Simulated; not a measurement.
# Atoms in K₂Se₂O₇

K₂Se₂O₇, monoclinic, space group C2/c (No. 15), with a = 12.920 Å, b = 7.553 Å, c = 7.501 Å and β = 93.2°. The picture shows the structure after relaxing cell and atoms with PBEsol.

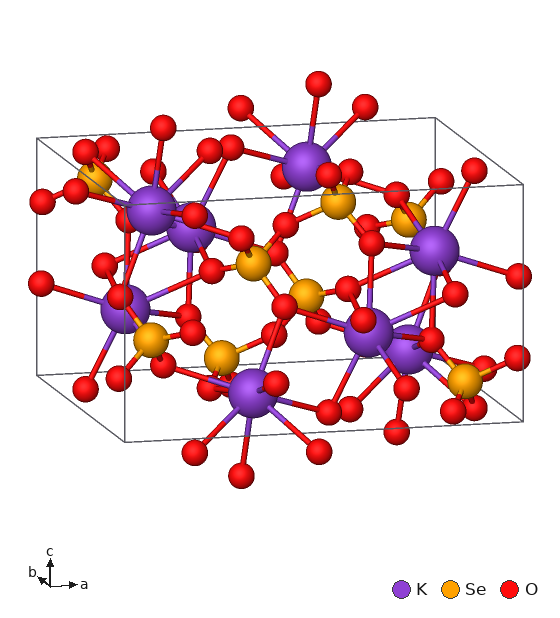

The frame is the conventional cell. Atoms beyond the cell are drawn where they complete the neighbours of those inside.

## Questions

1. How many O atoms surround each K, and how far away?
2. By how many O atoms is Se surrounded, and in which shape?

## Answers

1. Eight O, 2.72–3.11 Å away.
2. Four O, at the corners of a distorted tetrahedron, three at 1.62–1.63 Å and one at 1.82 Å.

The run says nothing on whether this crystal structure is the stable one.

Measured cost: 1.9 min on 4 threads of Intel Xeon Platinum 8375C at 2.90GHz (Ice Lake), shared host (cell relaxation, PBEsol, K2Se2O7, 22 atoms, k-mesh 4×4×4, cutoff 420 eV).
